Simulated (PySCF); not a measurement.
**SiNH₅: electronic structure in real space**

Aim: take SiNH₅ and analyse its density (charges, bond critical points, surface potential), see where an electron leaves and enters and measure its response to a uniform field.

Method: levels as typed in each script, gas phase, geometry from GFN2-xTB; program: PySCF 2.14.0.

### 1 The system as given

7 atoms, charge 0, spin multiplicity 1.

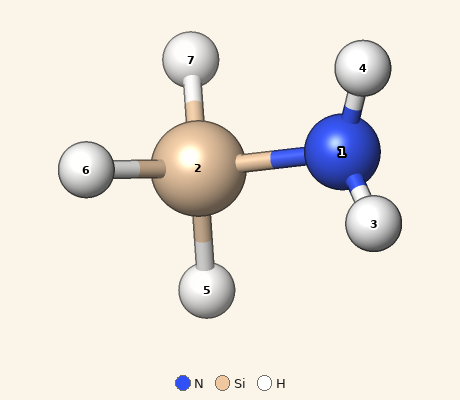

The structure; nitrogen blue, silicon light orange, hydrogen white; atoms are numbered from 1 in the order of the file.

Coordinates:

```mol
H5NSi
  3D, bonds by distance, orders not assigned

  7  6  0  0  0  0  0  0  0  0999 V2000
   -1.1407    0.0003    0.0682 N   0  0
    0.5808    0.0004   -0.0022 Si  0  0
   -1.6365   -0.8246   -0.2298 H   0  0
   -1.6375    0.8202   -0.2404 H   0  0
    0.9868   -1.2149    0.6985 H   0  0
    1.1558   -0.0144   -1.3572 H   0  0
    0.9854    1.2255    0.6826 H   0  0
  1  2  8  0
  1  3  8  0
  1  4  8  0
  2  5  8  0
  2  6  8  0
  2  7  8  0
M  END
```

### 2 Density, bond paths and surface potential (PBE0/def2-tzvp)

The input, input.py:

```python
import numpy as np
from pyscf import gto, scf, dft
from pyscf.scf import atom_ks, atom_hf
from scipy.linalg import block_diag

def solve(mol, dm0=None, hcore=None):
    mf = (dft.UKS if mol.spin else dft.RKS)(mol, xc='pbe0')
    mf.grids.level = 3
    mf = mf.density_fit(auxbasis='def2-universal-jkfit')
    mf.conv_tol, mf.max_cycle = 1e-8, 80
    if hcore is not None:
        mf.get_hcore = lambda *args: hcore
    mf.kernel(dm0)
    if not mf.converged:
        mf = mf.newton().run(mf.mo_coeff, mf.mo_occ, max_cycle=30)
    assert mf.converged, 'SCF not converged'
    return mf

mol = gto.M(atom='''
N     -1.14068     0.00027     0.06824
Si     0.58077     0.00045    -0.00224
H     -1.63654    -0.82465    -0.22978
H     -1.63749     0.82023    -0.24043
H      0.98684    -1.21489     0.69846
H      1.15578    -0.01441    -1.35724
H      0.98542     1.22552     0.68265
''', basis='def2-tzvp', charge=0, spin=0, verbose=4)
mf = solve(mol)
mf.analyze()
# spherically averaged free atoms, for the promolecule
atm = atom_ks.get_atm_nrks(mol, xc='pbe0')
pro = block_diag(*[(atm[a[0]][2] * atm[a[0]][3]) @ atm[a[0]][2].T for a in mol._atom])
np.savez('result.npz', e=mf.e_tot, c=mf.mo_coeff, occ=mf.mo_occ, eps=mf.mo_energy, pro=pro, dip=mf.dip_moment(verbose=0), s2=mf.spin_square()[0])
```

Started as:

```bash
OMP_NUM_THREADS=1 python input.py
```

Standard output:

```text
[ENV] PYSCF_TMPDIR <dir>
[ENV] PYSCF_MAX_MEMORY 2200
[INPUT] verbose = 4
[INPUT] num. atoms = 7
[INPUT] num. electrons = 26
[INPUT] charge = 0
[INPUT] spin (= nelec alpha-beta = 2S) = 0
[INPUT] symmetry False subgroup None
[INPUT] Mole.unit = angstrom
[INPUT] Symbol           X                Y                Z      unit          X                Y                Z       unit  Magmom
[INPUT]  1 N     -1.140680000000   0.000270000000   0.068240000000 AA   -2.155572795769   0.000510226054   0.128954910740 Bohr   0.0
[INPUT]  2 Si     0.580770000000   0.000450000000  -0.002240000000 AA    1.097496241364   0.000850376756  -0.004232986519 Bohr   0.0
[INPUT]  3 H     -1.636540000000  -0.824650000000  -0.229780000000 AA   -3.092612391896  -1.558362648623  -0.434221268903 Bohr   0.0
[INPUT]  4 H     -1.637490000000   0.820230000000  -0.240430000000 AA   -3.094407631714   1.550010059152  -0.454346852129 Bohr   0.0
[INPUT]  5 H      0.986840000000  -1.214890000000   0.698460000000 AA    1.864857328766  -2.295809371473   1.319898108964 Bohr   0.0
[INPUT]  6 H      1.155780000000  -0.014410000000  -1.357240000000 AA    2.184107660250  -0.027230953455  -2.564811885305 Bohr   0.0
[INPUT]  7 H      0.985420000000   1.225520000000   0.682650000000 AA    1.862173917669   2.315897160177   1.290021538934 Bohr   0.0

nuclear repulsion = 65.1687167133938
number of shells = 44
number of NR pGTOs = 149
number of NR cGTOs = 98
basis = def2-tzvp
ecp = {}

******** <class 'pyscf.df.df_jk.DFRKS'> ********
method = DFRKS
initial guess = minao
damping factor = 0
level_shift factor = 0
DIIS = <class 'pyscf.scf.diis.CDIIS'>
diis_start_cycle = 1
diis_space = 8
diis_damp = 0
SCF conv_tol = 1e-08
SCF conv_tol_grad = None
SCF max_cycles = 80
direct_scf = False
XC library pyscf.dft.libxc version 7.0.0
    S. Lehtola, C. Steigemann, M. J.T. Oliveira, and M. A.L. Marques.,  SoftwareX 7, 1–5 (2018)
XC functionals = pbe0
    C. Adamo and V. Barone.,  J. Chem. Phys. 110, 6158 (1999)
    M. Ernzerhof and G. E. Scuseria.,  J. Chem. Phys. 110, 5029 (1999)
radial grids:
    Treutler-Ahlrichs [JCP 102, 346 (1995); DOI:10.1063/1.469408] (M4) radial grids

becke partition: Becke, JCP 88, 2547 (1988); DOI:10.1063/1.454033
pruning grids: <function nwchem_prune at 0xfccf870036a0>
grids dens level: 3
symmetrized grids: False
atomic radii adjust function: <function treutler_atomic_radii_adjust at 0xfccf870445e0>
small_rho_cutoff = 0
Set gradient conv threshold to 0.0001
Initial guess from minao.
tot grids = 82128
******** <class 'pyscf.df.df.DF'> ********
auxbasis = def2-universal-jkfit
init E= -346.997560775189
  HOMO = -0.31411568459356  LUMO = -0.0313683006598886  gap/eV = 7.69395
cycle= 1 E= -347.070842772997  delta_E= -0.0733  |g|= 0.407  |ddm|= 1.73
  HOMO = -0.186584894860893  LUMO = 0.0251477412698407  gap/eV = 5.76154
cycle= 2 E= -347.037225302519  delta_E= 0.0336  |g|= 0.565  |ddm|= 0.588
  HOMO = -0.273676929810101  LUMO = 0.0115581194968861  gap/eV = 7.76164
cycle= 3 E= -347.105303507849  delta_E= -0.0681  |g|= 0.0316  |ddm|= 0.364
  HOMO = -0.270901749791097  LUMO = 0.0116780002538093  gap/eV = 7.68939
cycle= 4 E= -347.105532161284  delta_E= -0.000229  |g|= 0.00559  |ddm|= 0.0253
  HOMO = -0.271190235413332  LUMO = 0.0119086807773812  gap/eV = 7.70351
cycle= 5 E= -347.10553953615  delta_E= -7.37e-06  |g|= 0.00131  |ddm|= 0.00547
  HOMO = -0.271323420642897  LUMO = 0.011833181565347  gap/eV = 7.70508
cycle= 6 E= -347.105539910605  delta_E= -3.74e-07  |g|= 0.000241  |ddm|= 0.00127
  HOMO = -0.271305711311602  LUMO = 0.011853364317755  gap/eV = 7.70515
cycle= 7 E= -347.105539921802  delta_E= -1.12e-08  |g|= 3.98e-05  |ddm|= 0.000233
  HOMO = -0.271303016016351  LUMO = 0.0118510825250233  gap/eV = 7.70502
cycle= 8 E= -347.105539922272  delta_E= -4.7e-10  |g|= 6.69e-06  |ddm|= 4.32e-05
  HOMO = -0.271301835454135  LUMO = 0.011851725489624  gap/eV = 7.70500
Extra cycle  E= -347.10553992228  delta_E= -7.62e-12  |g|= 4.21e-06  |ddm|= 8.88e-06
converged SCF energy = -347.10553992228
**** SCF Summaries ****
Total Energy =                        -347.105539922280002
Nuclear Repulsion Energy =              65.168716713393778
One-electron Energy =                 -608.312464314180716
Two-electron Energy =                  196.038207678506922
Two-electron Coulomb Energy =          225.596554211962882
DFT Exchange-Correlation Energy =      -29.558346533455971
HOMO-LUMO gap [eV] =                     7.705000849778233
**** MO energy ****
MO #1   energy= -66.2343497856834  occ= 2
MO #2   energy= -14.3578535349634  occ= 2
MO #3   energy= -5.31653397461917  occ= 2
MO #4   energy= -3.65068840901404  occ= 2
MO #5   energy= -3.64993926798382  occ= 2
MO #6   energy= -3.64954661721954  occ= 2
MO #7   energy= -0.87102878378214  occ= 2
MO #8   energy= -0.554600504723968 occ= 2
MO #9   energy= -0.502361129936968 occ= 2
MO #10  energy= -0.410291875588729 occ= 2
MO #11  energy= -0.361515770606629 occ= 2
MO #12  energy= -0.35303126612509  occ= 2
MO #13  energy= -0.271301835454135 occ= 2
MO #14  energy= 0.011851725489624  occ= 0
MO #15  energy= 0.0652644541283266 occ= 0
MO #16  energy= 0.0817603117381188 occ= 0
MO #17  energy= 0.0852535485509485 occ= 0
MO #18  energy= 0.0893862570630039 occ= 0
MO #19  energy= 0.103581514689141  occ= 0
MO #20  energy= 0.179587712566484  occ= 0
MO #21  energy= 0.193031026622433  occ= 0
MO #22  energy= 0.218623811112191  occ= 0
MO #23  energy= 0.238641424443529  occ= 0
MO #24  energy= 0.252346775636693  occ= 0
MO #25  energy= 0.294451777646497  occ= 0
MO #26  energy= 0.313091290239634  occ= 0
MO #27  energy= 0.335699306342147  occ= 0
MO #28  energy= 0.365215898191882  occ= 0
MO #29  energy= 0.436224070584474  occ= 0
MO #30  energy= 0.440939537654627  occ= 0
MO #31  energy= 0.453169928364922  occ= 0
MO #32  energy= 0.493812348252811  occ= 0
MO #33  energy= 0.520596820295992  occ= 0
MO #34  energy= 0.535075605268769  occ= 0
MO #35  energy= 0.618075324778814  occ= 0
MO #36  energy= 0.630992273365095  occ= 0
MO #37  energy= 0.647661746995172  occ= 0
MO #38  energy= 0.870869742720313  occ= 0
MO #39  energy= 0.904008782864056  occ= 0
MO #40  energy= 0.915134266048778  occ= 0
MO #41  energy= 0.967869191303656  occ= 0
MO #42  energy= 0.997042714719794  occ= 0
MO #43  energy= 1.02196189056132   occ= 0
MO #44  energy= 1.05035993951401   occ= 0
MO #45  energy= 1.07313063721063   occ= 0
MO #46  energy= 1.10459099052811   occ= 0
MO #47  energy= 1.12010002126113   occ= 0
MO #48  energy= 1.16056113211416   occ= 0
MO #49  energy= 1.25610476902836   occ= 0
MO #50  energy= 1.28276387321289   occ= 0
MO #51  energy= 1.28390230197911   occ= 0
MO #52  energy= 1.38866837874838   occ= 0
MO #53  energy= 1.40002644502728   occ= 0
MO #54  energy= 1.49827312800911   occ= 0
MO #55  energy= 1.51140684103424   occ= 0
MO #56  energy= 1.5633304975791    occ= 0
MO #57  energy= 1.63829967445123   occ= 0
MO #58  energy= 1.7159673374572    occ= 0
MO #59  energy= 1.83691096997029   occ= 0
MO #60  energy= 1.88805897012683   occ= 0
MO #61  energy= 1.89871761832932   occ= 0
MO #62  energy= 1.91783508201744   occ= 0
MO #63  energy= 1.93890547445529   occ= 0
MO #64  energy= 1.9770565329891    occ= 0
...
pop of  1 Si 4f+0         0.00052
pop of  1 Si 4f+1         0.00085
pop of  1 Si 4f+2         0.00059
pop of  1 Si 4f+3         0.00055
pop of  2 H 1s            0.75238
pop of  2 H 2s            0.00519
pop of  2 H 3s            0.00380
pop of  2 H 2px           0.00044
pop of  2 H 2py           0.00049
pop of  2 H 2pz           0.00163
pop of  3 H 1s            0.75232
pop of  3 H 2s            0.00520
pop of  3 H 3s            0.00381
pop of  3 H 2px           0.00044
pop of  3 H 2py           0.00048
pop of  3 H 2pz           0.00163
pop of  4 H 1s            1.09816
pop of  4 H 2s            0.00348
pop of  4 H 3s            0.00071
pop of  4 H 2px           0.00031
pop of  4 H 2py           0.00310
pop of  4 H 2pz           0.00102
pop of  5 H 1s            1.12511
pop of  5 H 2s            0.00364
pop of  5 H 3s            0.00203
pop of  5 H 2px           0.00063
pop of  5 H 2py           0.00001
pop of  5 H 2pz           0.00436
pop of  6 H 1s            1.09773
pop of  6 H 2s            0.00348
pop of  6 H 3s            0.00070
pop of  6 H 2px           0.00031
pop of  6 H 2py           0.00314
pop of  6 H 2pz           0.00098
 ** Mulliken atomic charges  **
charge of    0N =     -0.74613
charge of    1Si =      0.62283
charge of    2H =      0.23607
charge of    3H =      0.23612
charge of    4H =     -0.10677
charge of    5H =     -0.13578
charge of    6H =     -0.10635
Dipole moment(X, Y, Z, Debye): -0.87358,  0.00037, -0.86167
Spherically averaged atomic KS for {'Si', 'H', 'N'}

******** <class 'pyscf.scf.atom_ks.AtomSphAverageRKS'> ********
method = AtomSphAverageRKS
initial guess = vsap
damping factor = 0
level_shift factor = 0
diis_start_cycle = 1
diis_space = 12
SCF conv_tol = 1e-09
SCF conv_tol_grad = None
SCF max_cycles = 50
direct_scf = True
direct_scf_tol = 1e-13
XC library pyscf.dft.libxc version 7.0.0
    S. Lehtola, C. Steigemann, M. J.T. Oliveira, and M. A.L. Marques.,  SoftwareX 7, 1–5 (2018)
XC functionals = pbe0
    C. Adamo and V. Barone.,  J. Chem. Phys. 110, 6158 (1999)
    M. Ernzerhof and G. E. Scuseria.,  J. Chem. Phys. 110, 5029 (1999)
radial grids:
    Treutler-Ahlrichs [JCP 102, 346 (1995); DOI:10.1063/1.469408] (M4) radial grids

becke partition: Becke, JCP 88, 2547 (1988); DOI:10.1063/1.454033
pruning grids: <function nwchem_prune at 0xfccf870036a0>
grids dens level: 3
symmetrized grids: False
atomic radii adjust function: <function treutler_atomic_radii_adjust at 0xfccf870445e0>
User specified grid scheme (100, 434)
small_rho_cutoff = 0
Set gradient conv threshold to 3.16228e-05
tot grids = 24536
init E= 10.86321838515
cycle= 1 E= 10.8545170524122  delta_E= -0.0087  |g|=    0  |ddm|=  0.3
cycle= 2 E= 10.8519834788907  delta_E= -0.00253  |g|=    0  |ddm|= 0.183
cycle= 3 E= 10.8475066977586  delta_E= -0.00448  |g|=    0  |ddm|= 0.0937
cycle= 4 E= 10.8474782207864  delta_E= -2.85e-05  |g|=    0  |ddm|= 0.0191
cycle= 5 E= 10.8474315987457  delta_E= -4.66e-05  |g|=    0  |ddm|= 0.00957
cycle= 6 E= 10.8474312822731  delta_E= -3.16e-07  |g|=    0  |ddm|= 0.00201
cycle= 7 E= 10.8474307681454  delta_E= -5.14e-07  |g|=    0  |ddm|= 0.00101
cycle= 8 E= 10.8474307646328  delta_E= -3.51e-09  |g|=    0  |ddm|= 0.000212
cycle= 9 E= 10.8474307588806  delta_E= -5.75e-09  |g|=    0  |ddm|= 8.45e-05
cycle= 10 E= 10.8474307589099  delta_E= 2.92e-11  |g|=    0  |ddm|= 2e-05
Extra cycle  E= 10.8474307588789  delta_E= -3.1e-11  |g|=    0  |ddm|= 1.99e-05
Atomic HF for atom  N  converged. SCF energy = 10.8474307588789

******** <class 'pyscf.scf.atom_ks.AtomSphAverageRKS'> ********
method = AtomSphAverageRKS
initial guess = vsap
damping factor = 0
level_shift factor = 0
diis_start_cycle = 1
diis_space = 12
SCF conv_tol = 1e-09
SCF conv_tol_grad = None
SCF max_cycles = 50
direct_scf = True
direct_scf_tol = 1e-13
XC library pyscf.dft.libxc version 7.0.0
    S. Lehtola, C. Steigemann, M. J.T. Oliveira, and M. A.L. Marques.,  SoftwareX 7, 1–5 (2018)
XC functionals = pbe0
    C. Adamo and V. Barone.,  J. Chem. Phys. 110, 6158 (1999)
    M. Ernzerhof and G. E. Scuseria.,  J. Chem. Phys. 110, 5029 (1999)
radial grids:
    Treutler-Ahlrichs [JCP 102, 346 (1995); DOI:10.1063/1.469408] (M4) radial grids

becke partition: Becke, JCP 88, 2547 (1988); DOI:10.1063/1.454033
pruning grids: <function nwchem_prune at 0xfccf870036a0>
grids dens level: 3
symmetrized grids: False
atomic radii adjust function: <function treutler_atomic_radii_adjust at 0xfccf870445e0>
User specified grid scheme (100, 434)
small_rho_cutoff = 0
Set gradient conv threshold to 3.16228e-05
tot grids = 24008
init E= -223.994865933702
cycle= 1 E= -224.000951555964  delta_E= -0.00609  |g|=    0  |ddm|= 0.194
cycle= 2 E= -224.001379852336  delta_E= -0.000428  |g|=    0  |ddm|= 0.0854
cycle= 3 E= -224.001498952667  delta_E= -0.000119  |g|=    0  |ddm|= 0.0394
cycle= 4 E= -224.001525235008  delta_E= -2.63e-05  |g|=    0  |ddm|= 0.0207
cycle= 5 E= -224.001533028573  delta_E= -7.79e-06  |g|=    0  |ddm|= 0.0104
cycle= 6 E= -224.001534529924  delta_E= -1.5e-06  |g|=    0  |ddm|= 0.00502
cycle= 7 E= -224.001534975653  delta_E= -4.46e-07  |g|=    0  |ddm|= 0.00252
cycle= 8 E= -224.001535061285  delta_E= -8.56e-08  |g|=    0  |ddm|= 0.0012
cycle= 9 E= -224.001535086708  delta_E= -2.54e-08  |g|=    0  |ddm|= 0.000603
cycle= 10 E= -224.001535091592  delta_E= -4.88e-09  |g|=    0  |ddm|= 0.000288
cycle= 11 E= -224.001535093042  delta_E= -1.45e-09  |g|=    0  |ddm|= 0.000144
cycle= 12 E= -224.001535093382  delta_E= -3.4e-10  |g|=    0  |ddm|= 6.03e-05
Extra cycle  E= -224.001535093413  delta_E= -3.12e-11  |g|=    0  |ddm|= 2.29e-05
Atomic HF for atom  Si  converged. SCF energy = -224.001535093413

******** <class 'pyscf.scf.atom_ks.AtomSphAverageRKS'> ********
method = AtomSphAverageRKS
initial guess = vsap
damping factor = 0
level_shift factor = 0
diis_start_cycle = 1
diis_space = 12
SCF conv_tol = 1e-09
SCF conv_tol_grad = None
SCF max_cycles = 50
direct_scf = True
direct_scf_tol = 1e-13
XC library pyscf.dft.libxc version 7.0.0
    S. Lehtola, C. Steigemann, M. J.T. Oliveira, and M. A.L. Marques.,  SoftwareX 7, 1–5 (2018)
XC functionals = pbe0
    C. Adamo and V. Barone.,  J. Chem. Phys. 110, 6158 (1999)
    M. Ernzerhof and G. E. Scuseria.,  J. Chem. Phys. 110, 5029 (1999)
radial grids:
    Treutler-Ahlrichs [JCP 102, 346 (1995); DOI:10.1063/1.469408] (M4) radial grids

becke partition: Becke, JCP 88, 2547 (1988); DOI:10.1063/1.454033
pruning grids: <function nwchem_prune at 0xfccf870036a0>
grids dens level: 3
symmetrized grids: False
atomic radii adjust function: <function treutler_atomic_radii_adjust at 0xfccf870445e0>
User specified grid scheme (100, 434)
small_rho_cutoff = 0
Set gradient conv threshold to 3.16228e-05
tot grids = 26240
init E= 64.7439937116474
cycle= 1 E= 64.7333185423993  delta_E= -0.0107  |g|=    0  |ddm|= 0.281
cycle= 2 E= 64.7332605453907  delta_E= -5.8e-05  |g|=    0  |ddm|= 0.0157
cycle= 3 E= 64.733260103643  delta_E= -4.42e-07  |g|=    0  |ddm|= 0.00174
cycle= 4 E= 64.7332601003715  delta_E= -3.27e-09  |g|=    0  |ddm|= 0.000124
cycle= 5 E= 64.7332601003521  delta_E= -1.94e-11  |g|=    0  |ddm|= 6.32e-06
Extra cycle  E= 64.733260100347  delta_E= -5.06e-12  |g|=    0  |ddm|= 5.82e-06
Atomic HF for atom  H  converged. SCF energy = 64.733260100347
```

It took 11 s on 1 thread of Arm Neoverse N1, shared host; peak memory 0.39 GiB.

The free atoms at the end serve only for the promolecule density; their printed energies are not used.

### 3 Analysis of result.npz

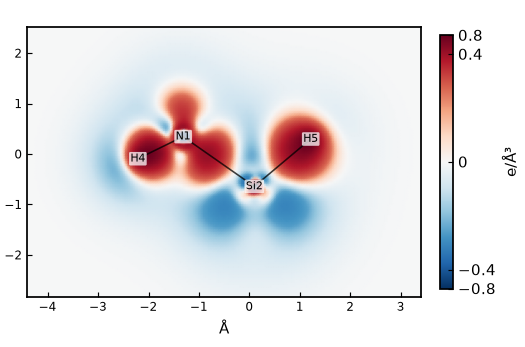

Deformation density (molecule less spherical, spin-averaged free atoms) in the plane of N1, Si2, H4 and H5; colour scale in e/Å³, logarithmic beyond ±0.1; red: gain, blue: loss.

*At which bond critical points is the gain of density largest, and at which smallest?*

N1–H4: +0.82 e/Å³ at the bond critical point (bond length 1.01 Å, Mayer order 0.9). Si2–H5: +0.23 e/Å³ at the bond critical point (bond length 1.46 Å, Mayer order 1.0). N1–Si2: +0.14 e/Å³ at the bond critical point (bond length 1.72 Å, Mayer order 1.2). In all, 1.6 electrons are displaced relative to the promolecule. A small or negative value marks a very polar bond or one between electron-rich atoms, whose free-atom densities already overlap strongly.

*Where do the Hirshfeld charges lie?*

The highest Hirshfeld charge is on Si2 (+0.34 e), the lowest on N1 (−0.32 e).

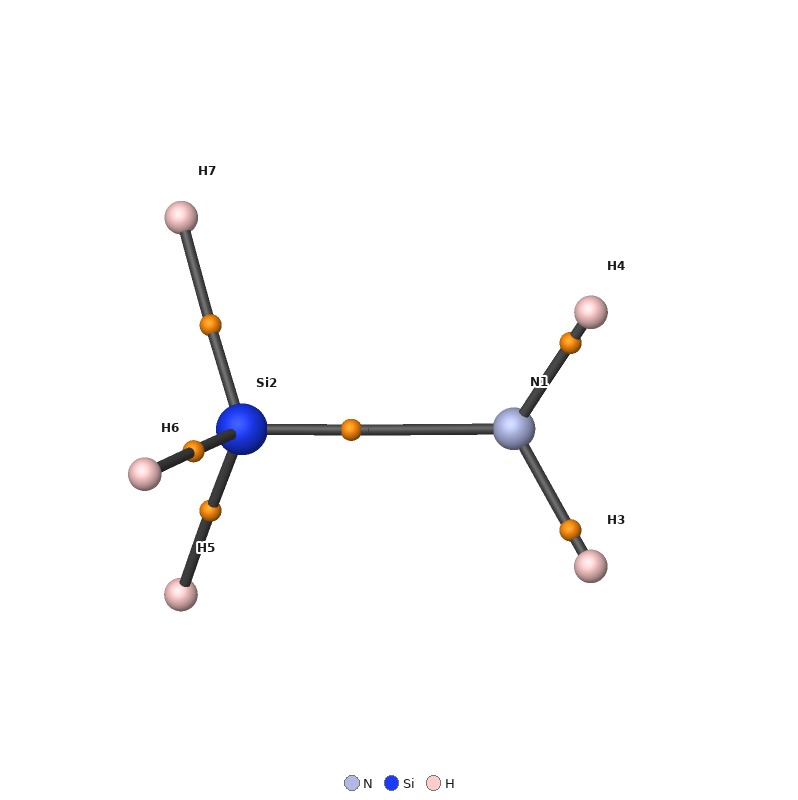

Molecular graph of the electron density (QTAIM): bond paths, bond critical points (orange), ring points (yellow, if any); weak paths are dashed.

*How many critical points of each kind are there, and does the count close?*

7 nuclei, 6 bond, 0 ring and 0 cage critical points: 7 − 6 + 0 − 0 = 1, as the Poincaré–Hopf relation requires.

*What does the calculation give at each kind of bond critical point?*

```tsv
bond	length (Å)	ρ (a.u.)	∇²ρ (a.u.)	ε	H (a.u.)
N1–H4 (×2)	1.007	0.337	−1.65	0.04	−0.476
N1–Si2	1.723	0.132	+0.57	0.14	−0.060
Si2–H5 (×2)	1.460	0.126	+0.19	0.03	−0.079
Si2–H6	1.472	0.123	+0.18	0.03	−0.077
```

*What kind of interaction is Si2–H5?*

Polar or intermediate (positive Laplacian, negative energy density H): ρ = 0.126, ∇²ρ = +0.19, H = −0.079 a.u.

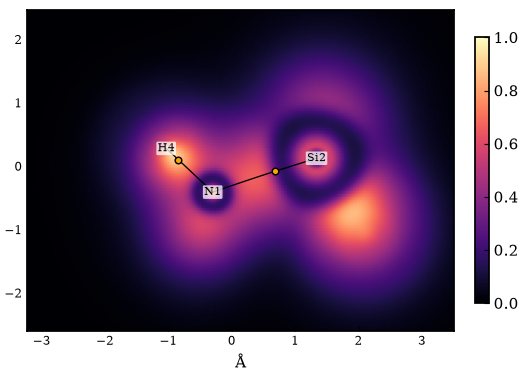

Localised orbital locator (LOL) in the plane of N1, Si2 and H4, with bond paths and bond critical points (dots).

*Rank the bonds in the plane by LOL at their critical points.*

N1–H4: about 0.88; N1–Si2: about 0.33. Values above 0.5 mark slow, localised electrons, as in shared pairs; low values at a critical point mark a polar or closed-shell contact whose critical point lies between the shells.

*Where along N1–H4 does the critical point lie?*

0.74 Å from N1 and 0.27 Å from H4.

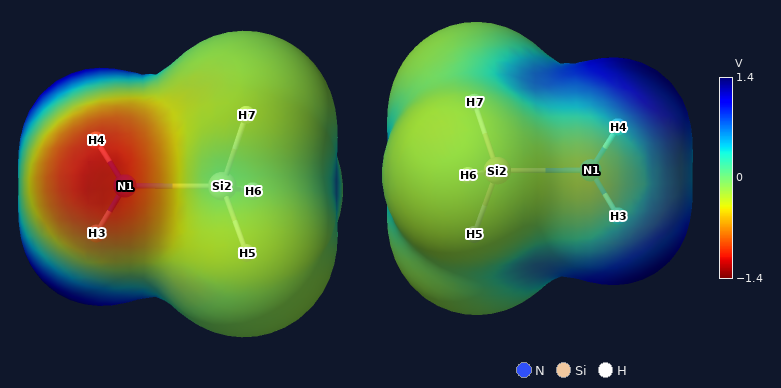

Electrostatic potential on the surface of electron density 0.001 a.u. (back view left, front view right).

*Where are the extremes of the potential on the surface?*

Highest: 1.35 V, 1.3 Å from H4, and at symmetry-equivalent points. Further maxima include 0.76 V, about equally far (2.0 Å) from Si2, H5, H6 and H7; 0.02 V, about equally far (2.0 Å) from Si2, H5 and H7. Lowest: −1.18 V, 2.0 Å from N1. Further minima include −0.21 V, 1.5 Å from H6, and at symmetry-equivalent points.

*What volume does the surface enclose, and what is the dipole moment?*

About 77 Å³; the dipole moment is 1.2 D.

(Part 1 of 3 ends here.)
